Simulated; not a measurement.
# Ru₂Si seen along its three axes

Ru₂Si in the orthorhombic space group Pnma, a = 5.246 Å, b = 3.999 Å and c = 7.378 Å. Cell and atoms were relaxed with r²SCAN with rVV10 dispersion.

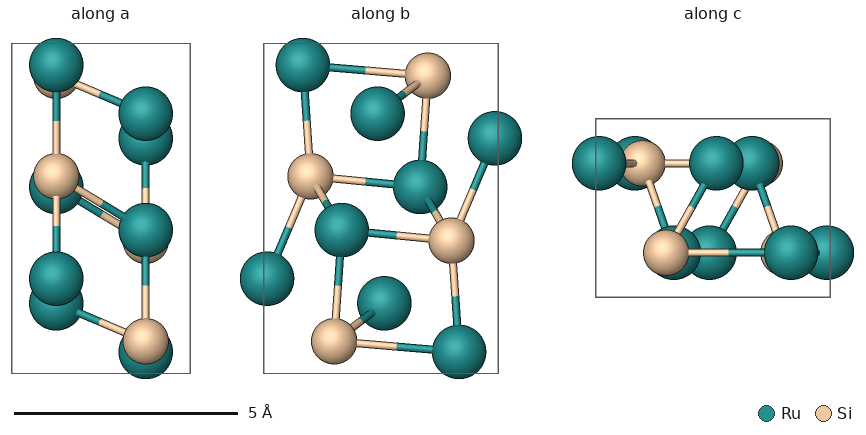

All three outlines are rectangles: b and c (4.00 by 7.38 Å) down a, a and c (5.25 by 7.38 Å) down b and a and b (5.25 by 4.00 Å) down c.

Whether Ru₂Si takes this structure at room conditions isn't tested here.

The run (cell relaxation, r2SCAN+rVV10, SiRu2, 12 atoms, k-mesh 6×8×4, cutoff 500 eV) took 75 s on 8 threads of Arm Neoverse V2, shared host.
